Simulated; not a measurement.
**SiN (doublet): the correlation ladder at distance Si1–N2 = 4.295 Å, cc-pVDZ**

Aim: climb from Hartree-Fock through coupled cluster and multireference methods for SiN (doublet) at one geometry and basis, and see what each rung misses.

Computed with an electronic-structure code, Gaussian basis. Level: cc-pVDZ, core rule «outside noble gas», up to 6 orbitals frozen.

To be run: UHF; CCSD(T) on ROHF; CCSD(T) on UHF; BCCD(T) on ROHF; CISD; CCSDT(Q) on UHF; CASSCF and MRCISD+Q, 3 electrons in 3 orbitals; CASSCF and NEVPT2, 3 electrons in 3 orbitals; CASSCF and MRCISD+Q, 9 electrons in 8 orbitals; CASSCF and NEVPT2, 9 electrons in 8 orbitals.

24 further runs of the same task are left out: 6 for a known fault of the program, 14 that didn't finish, 4 set aside as unsound or not needed.

**1. The geometry**

The geometry derives from a PBE0/def2-TZVP stationary point (not a proven minimum). One bond is set to the value named and the two fragments are kept rigid.

2 atoms, charge 0, spin multiplicity 2.

Atoms are counted from 1 here; the program's logs count them from 0.

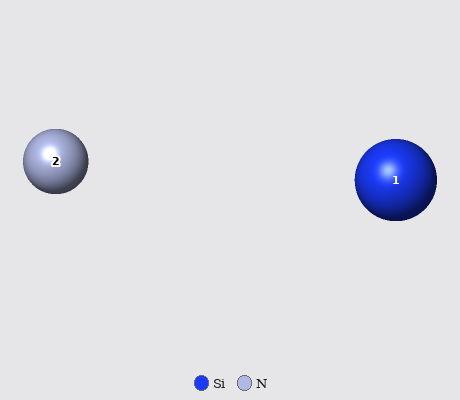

The structure; silicon blue, nitrogen light blue; atoms are numbered from 1 in the order of the file.

In the tables R marks a restricted open-shell determinant and U an unrestricted one; 'pair' is the active space of 3 electrons in 3 orbitals; 'valence' is the active space of 9 electrons in 8 orbitals; energies count from the table's Hartree-Fock row.

**2. UHF**

Input file in.yaml:

```yaml
crystal:
  periodic: [false, false, false]
  atoms:
    - {symbol: Si, position_ang: [0.000000, 0.000000, 0.000000]}
    - {symbol: N, position_ang: [0.000000, 0.000000, 4.295000]}
basis:
  gaussian: {orbitals: cc-pVDZ}
magnetization: {spin_polarized: true, initial_magnetization: 1}
hamiltonian: {xc: hf}
output: {orbitals: {seedname: orbitals}}
```

Run with:

```console
dft run in.yaml --threads 1 --pin off --events-out ev --progress --plain --max-ram 2393MiB
```

The program printed:

```text
Functional definition: HF
  name "HF"
  cite "Fock, Z. Phys. 61, 126 (1930) doi:10.1007/BF01340294"
  parent pbe
  exchange = exact_x
  correlation = 0
322 factors; integrals over basis functions are off by at most 2.2e-4 eV
mean field evaluation 1: about -9307.3750 eV, gradient 3.6e1 eV
mean field evaluation 2: about -9307.3777 eV, gradient 3.6e1 eV
mean field evaluation 4: about -9313.2833 eV, gradient 3.0e1 eV
mean field evaluation 8: about -9339.9538 eV, gradient 3.8e0 eV
mean field evaluation 16: about -9340.0714 eV, gradient 1.7e-5 eV
mean field evaluation 32: about -9340.0713 eV, gradient 1.3e-1 eV
mean field evaluation 64: about -9340.0724 eV, gradient 2.4e-3 eV
mean field evaluation 96: about -9340.0726 eV, gradient 2.8e-2 eV
mean field evaluation 128: about -9340.0699 eV, gradient 3.4e-1 eV
mean field evaluation 160: about -9337.9184 eV, gradient 3.7e0 eV
mean field evaluation 192: about -9340.0713 eV, gradient 8.5e-3 eV
mean field -9340.07360901 eV, -343.2413742019 hartree, gradient 5.5e-6 eV, S^2 2.764915; 3 other end points of the search recorded, 0 dependent functions left out
reference -9340.07360901 eV, -343.2413742019 hartree; 11, 10 occupied and 21, 22 virtual orbitals, 322 factors
Total energy: -9340.07360901 eV, -343.2413742019 hartree
```

Run time: 0.57 s. Hardware: 1 thread of Arm Neoverse V1, shared host.

From the report: ⟨S²⟩ of the determinant 2.765 (pure doublet: 0.75). The determinant is far from a pure spin state, so its energy mixes those of several spin states (harmless only where they are near-degenerate, as at dissociation).

**3. CCSD(T) on ROHF**

Input file in.yaml:

```yaml
crystal:
  periodic: [false, false, false]
  atoms:
    - {symbol: Si, position_ang: [0.000000, 0.000000, 0.000000]}
    - {symbol: N, position_ang: [0.000000, 0.000000, 4.295000]}
basis:
  gaussian: {orbitals: cc-pVDZ}
magnetization: {spin_polarized: false, initial_magnetization: 1}
correlation: {method: ccsd_t, electrons: outside_noble_gas}
```

Same command.

The program printed (excerpt; [...] marks lines left out):

```text
Functional definition: HF
  name "HF"
  cite "Fock, Z. Phys. 61, 126 (1930) doi:10.1007/BF01340294"
  parent pbe
[...]
322 factors; integrals over basis functions are off by at most 2.2e-4 eV
[...]
mean field -9334.53627849 eV, -343.0378810585 hartree, gradient 2.2e-6 eV, S^2 0.750000; 29 other end points of the search recorded, 0 dependent functions left out
[...]
determinant -9334.53627849 eV, -343.0378810585 hartree, with singles and doubles -9339.86775704 eV, -343.2338092814 hartree
determinant -9334.51323774 eV, -343.0370343268 hartree, with singles and doubles -9339.91463804 eV, -343.2355321266 hartree
determinant -9334.50367758 eV, -343.0366829972 hartree, with singles and doubles -9339.93337914 eV, -343.2362208490 hartree
determinant -9334.47597213 eV, -343.0356648408 hartree, with singles and doubles -9339.89802536 eV, -343.2349216215 hartree
[...]
determinant -9334.38707626 eV, -343.0323979776 hartree, with singles and doubles -9339.96366884 eV, -343.2373339751 hartree
determinant -9328.88649365 eV, -342.8302552954 hartree, with singles and doubles -9344.15113835 eV, -343.3912206413 hartree
unrestricted determinant -9340.07360901 eV, -343.2413742019 hartree, S^2 2.7649
6 core orbitals not correlated: weight in the atoms' cores, before any rotation towards them, 1.000 or more for the frozen orbitals, at most 0.000 for the correlated occupied ones
reference -9328.88649365 eV, -342.8302552954 hartree; 5, 4 occupied and 21, 22 virtual orbitals, 322 factors
second order -19.81525769 eV of doubles, -0.12229487 eV of singles
cycle   1  -15.26464435 eV  change    3.5e-7 eV  update   1.1e-6
[...]
cycle   3  -15.26463775 eV  change    1.8e-6 eV  update   8.7e-7
perturbative correction -0.40380548 eV, -0.0148395777 hartree
WARN: these amplitudes may be one of several solutions (largest doubles amplitude 0.12, level shift 11.61 eV)
Total energy: -9344.55493689 eV, -343.4060599638 hartree
```

Wall time 17 s (1 thread of Arm Neoverse V1, shared host).

From the report: correlation -15.6684 eV; T1 0.461; largest double amplitude 0.12. The report flags that the cluster equations may have other roots.

**4. CCSD(T) on UHF**

Changes to in.yaml since step 3:

```diff
@@ -7,3 +7,3 @@
   gaussian: {orbitals: cc-pVDZ}
-magnetization: {spin_polarized: false, initial_magnetization: 1}
+magnetization: {spin_polarized: true, initial_magnetization: 1}
 correlation: {method: ccsd_t, electrons: outside_noble_gas}
```

The command is unchanged.

The program printed (excerpt; [...] marks lines left out):

```text
Functional definition: HF
  name "HF"
  cite "Fock, Z. Phys. 61, 126 (1930) doi:10.1007/BF01340294"
  parent pbe
[...]
322 factors; integrals over basis functions are off by at most 2.2e-4 eV
[...]
mean field -9340.07360901 eV, -343.2413742019 hartree, gradient 4.2e-10 eV, S^2 2.764915; 31 other end points of the search recorded, 0 dependent functions left out
determinant -9340.07360901 eV, -343.2413742019 hartree, with singles and doubles -9344.18156472 eV, -343.3923387896 hartree
determinant -9340.07135841 eV, -343.2412914938 hartree, with singles and doubles -9344.18161751 eV, -343.3923407299 hartree
determinant -9338.41480513 eV, -343.1804142837 hartree, with singles and doubles -9343.18336115 eV, -343.3556554850 hartree
determinant -9338.41043289 eV, -343.1802536069 hartree, with singles and doubles -9343.18843856 eV, -343.3558420765 hartree
[...]
determinant -9336.67914556 eV, -343.1166299710 hartree, with singles and doubles -9341.90365559 eV, -343.3086271732 hartree
determinant -9336.67853937 eV, -343.1166076938 hartree, with singles and doubles -9341.90719925 eV, -343.3087574004 hartree
determinant -9340.07360901 eV, -343.2413742019 hartree, with singles and doubles -9344.18145443 eV, -343.3923347368 hartree
determinant -9340.07135841 eV, -343.2412914938 hartree, with singles and doubles -9344.18131879 eV, -343.3923297521 hartree
6 core orbitals not correlated: weight in the atoms' cores, before any rotation towards them, 1.000 or more for the frozen orbitals, at most 0.000 for the correlated occupied ones
reference -9340.07360901 eV, -343.2413742019 hartree; 5, 4 occupied and 21, 22 virtual orbitals, 322 factors
second order -3.15287920 eV of doubles, -0.00000000 eV of singles
cycle   1  -4.10784489 eV  change    5.3e-7 eV  update   3.5e-6
perturbative correction -0.04469432 eV, -0.0016424861 hartree
Total energy: -9344.22614822 eV, -343.3939772033 hartree
```

Wall time 4.9 s (1 thread of Arm Neoverse V1, shared host).

From the report: ⟨S²⟩ of the determinant 2.765 (pure doublet: 0.75); correlation -4.1525 eV; T1 0.007; largest double amplitude 0.11. The determinant is far from a pure spin state, so its energy mixes those of several spin states (harmless only where they are near-degenerate, as at dissociation).

**5. BCCD(T) on ROHF**

Input file in.yaml:

```yaml
crystal:
  periodic: [false, false, false]
  atoms:
    - {symbol: Si, position_ang: [0.000000, 0.000000, 0.000000]}
    - {symbol: N, position_ang: [0.000000, 0.000000, 4.295000]}
basis:
  gaussian: {orbitals: cc-pVDZ}
magnetization: {spin_polarized: false, initial_magnetization: 1}
correlation: {method: bccd_t, electrons: outside_noble_gas}
```

Same command.

The program printed (excerpt; [...] marks lines left out):

```text
Functional definition: HF
  name "HF"
  cite "Fock, Z. Phys. 61, 126 (1930) doi:10.1007/BF01340294"
  parent pbe
[...]
322 factors; integrals over basis functions are off by at most 2.2e-4 eV
[...]
mean field -9334.53627849 eV, -343.0378810585 hartree, gradient 2.2e-6 eV, S^2 0.750000; 29 other end points of the search recorded, 0 dependent functions left out
[...]
determinant -9334.53627849 eV, -343.0378810585 hartree, with singles and doubles -9339.86775704 eV, -343.2338092814 hartree
determinant -9334.51323774 eV, -343.0370343268 hartree, with singles and doubles -9339.91463804 eV, -343.2355321266 hartree
determinant -9334.50367758 eV, -343.0366829972 hartree, with singles and doubles -9339.93337914 eV, -343.2362208490 hartree
determinant -9334.47597213 eV, -343.0356648408 hartree, with singles and doubles -9339.89802536 eV, -343.2349216215 hartree
[...]
determinant -9334.38707626 eV, -343.0323979776 hartree, with singles and doubles -9339.96366884 eV, -343.2373339751 hartree
determinant -9328.88649365 eV, -342.8302552954 hartree, with singles and doubles -9344.15113835 eV, -343.3912206413 hartree
unrestricted determinant -9340.07360901 eV, -343.2413742019 hartree, S^2 2.7649
6 core orbitals not correlated: weight in the atoms' cores, before any rotation towards them, 1.000 or more for the frozen orbitals, at most 0.000 for the correlated occupied ones
reference -9328.88649365 eV, -342.8302552954 hartree; 5, 4 occupied and 21, 22 virtual orbitals, 322 factors
second order -19.81525769 eV of doubles, -0.12229487 eV of singles
cycle   1  -17.07535179 eV  change    -1.8e0 eV  update   1.8e-1
[...]
cycle  24  -15.28988205 eV  change    5.2e-6 eV  update   1.8e-6
perturbative correction -0.04636079 eV, -0.0017037275 hartree
WARN: these amplitudes may be one of several solutions (largest doubles amplitude 0.11, level shift 11.61 eV)
Total energy: -9344.22273649 eV, -343.3938518243 hartree
```

Wall time 17 s (1 thread of Arm Neoverse V1, shared host).

From the report: correlation -15.3362 eV; largest double amplitude 0.11. The report flags that the cluster equations may have other roots.

**6. CISD**

Changes to in.yaml since step 5:

```diff
@@ -8,2 +8,2 @@
 magnetization: {spin_polarized: false, initial_magnetization: 1}
-correlation: {method: bccd_t, electrons: outside_noble_gas}
+correlation: {active_space: {ras: {orbitals: [4, 1, 21], electrons: 9, max_holes: 2, max_particles: 2}, fixed_orbitals: true}}
```

The command is unchanged.

The program printed (excerpt; [...] marks lines left out):

```text
Functional definition: HF
  name "HF"
  cite "Fock, Z. Phys. 61, 126 (1930) doi:10.1007/BF01340294"
  parent pbe
[...]
322 factors; integrals over basis functions are off by at most 2.2e-4 eV
[...]
mean field -9334.53627849 eV, -343.0378810585 hartree, gradient 2.2e-6 eV, S^2 0.750000; 25 other end points of the search recorded, 0 dependent functions left out
reference -9334.53627849 eV, -343.0378810585 hartree; 11, 10 occupied and 21, 22 virtual orbitals, 322 factors
state -9340.10546789 eV, -343.2425449940 hartree
Total energy: -9340.10546789 eV, -343.2425449940 hartree
```

Wall time 2.3 s (1 thread of Arm Neoverse V1, shared host).

From the report: 5,126 determinants.

[end of part 1 of 2]
